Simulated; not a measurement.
Single-point calculation of Ca8O8

The run: single-point calculation of Ca8O8 (2x2x4 CaO rock-salt block), multiplicity 3. Method and program: UKS PBE-D4/def2-SVP.

The geometry comes from this level: PBE-D4/def2-SVP.

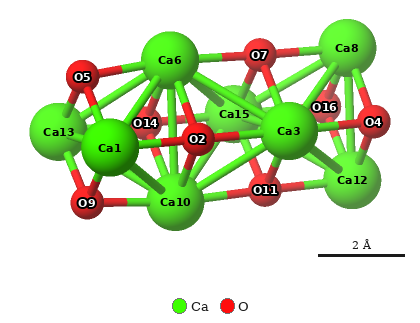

**Figure 1.** The input geometry (ball-and-stick view, seen at a tilt; atoms are numbered from 1 in the order of the input). Sticks mark near contacts.

Input:
```yaml
crystal:
  periodic: [false, false, false]
  atoms:
    - {symbol: Ca, position_ang: [-1.106330, -1.099011, -3.355806]}
    - {symbol: O, position_ang: [-1.127853, -1.122440, -1.145495]}
    - {symbol: Ca, position_ang: [-1.180338, -1.176908, 1.123197]}
    - {symbol: O, position_ang: [-1.048944, -1.048150, 3.341830]}
    - {symbol: O, position_ang: [-1.051820, 1.052186, -3.339668]}
    - {symbol: Ca, position_ang: [-1.178177, 1.181331, -1.120788]}
    - {symbol: O, position_ang: [-1.121214, 1.126702, 1.147782]}
    - {symbol: Ca, position_ang: [-1.095295, 1.103200, 3.358004]}
    - {symbol: O, position_ang: [1.045075, -1.052650, -3.341666]}
    - {symbol: Ca, position_ang: [1.175796, -1.181592, -1.122985]}
    - {symbol: O, position_ang: [1.123477, -1.126550, 1.145652]}
    - {symbol: Ca, position_ang: [1.102253, -1.102680, 3.355877]}
    - {symbol: Ca, position_ang: [1.099547, 1.098549, -3.358095]}
    - {symbol: O, position_ang: [1.125387, 1.122241, -1.147923]}
    - {symbol: Ca, position_ang: [1.182603, 1.177095, 1.120570]}
    - {symbol: O, position_ang: [1.055843, 1.048675, 3.339525]}
basis:
  gaussian: {orbitals: def2-SVP}
magnetization: {spin_polarized: true, initial_magnetization: 2}
hamiltonian: {xc: pbe, dispersion: d4}
scf: {omitted_lower_state_checks: [starts]}
output: {orbitals: {seedname: orbitals}}
```

Launched with:
```bash
dft run in.yaml --threads 4 --pin off --events-out ev --progress --plain --max-ram 6963MiB
```

Output:
```
Functional definition: PBE
  name "PBE"
  cite "Perdew, Burke & Ernzerhof, Phys. Rev. Lett. 77, 3865 (1996) doi:10.1103/PhysRevLett.77.3865"
  parent pbe
  parameter kappa = 0.804
  parameter beta = 0.06672455060314922
  exchange = pbe_x(kappa = kappa, mu = beta*pi^2/3)
  correlation = pbe_c(beta = beta)
these checks for a lower state are left out or cut short: starts
3416 factors; their error is unknown
mean field evaluation 1: about -163734.1868 eV, gradient 1.4e2 eV
mean field evaluation 2: about -161433.4227 eV, gradient 4.7e2 eV
mean field evaluation 4: about -163431.6383 eV, gradient 2.4e2 eV
mean field evaluation 8: about -163812.4607 eV, gradient 1.5e0 eV
mean field evaluation 16: about -163812.4642 eV, gradient 2.0e-5 eV
mean field -163812.46418293 eV, -6019.9970226464 hartree, gradient 2.8e-6 eV, S^2 2.003697; 0 other end points of the search recorded, 0 dependent functions left out
reference -163812.46424474 eV, -6019.9970249180 hartree; 113, 111 occupied and 191, 193 virtual orbitals, 3416 factors
Total energy: -163813.64406405 eV, -6020.0403824780 hartree
Checks for a lower state left out: starts
```

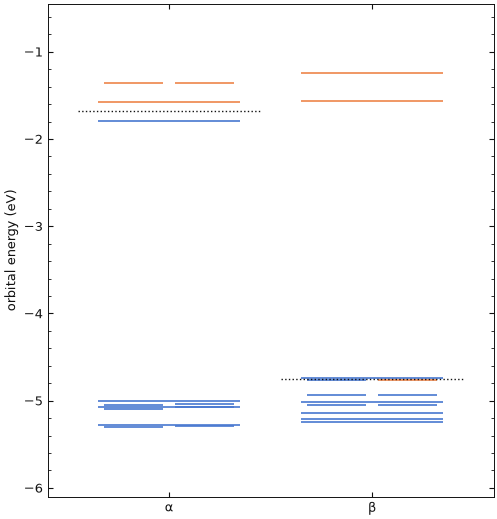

**Figure 2.** Orbital energies near the frontier for α and β spins; the dotted line parts filled from empty levels, and levels within 0.02 eV of each other stand side by side. α: highest filled −1.79 eV, lowest empty −1.57 eV, 0.22 eV apart; β: highest filled −4.74 eV, lowest empty −4.76 eV, −0.02 eV apart.

Results in brief:

```json
{"quantity": "outcome", "value": "converged"}
{"quantity": "total energy", "value": "−163813.6441 eV"}
{"quantity": "mean-field energy", "value": "−163812.4642 eV"}
{"quantity": "dispersion energy", "value": "−1.1798 eV"}
{"quantity": "⟨S²⟩", "value": "2.004"}
{"quantity": "SCF solution under orbital rotations", "value": "stable"}
{"quantity": "HOMO (either spin)", "value": "−1.79 eV"}
{"quantity": "LUMO (either spin)", "value": "−4.76 eV"}
{"quantity": "hardware", "value": "4 threads of AMD EPYC, 23 GiB of memory available, shared host"}
{"quantity": "wall time", "value": "62 s (CPU time 4 min)"}
{"quantity": "peak memory", "value": "1.4 GiB"}
```
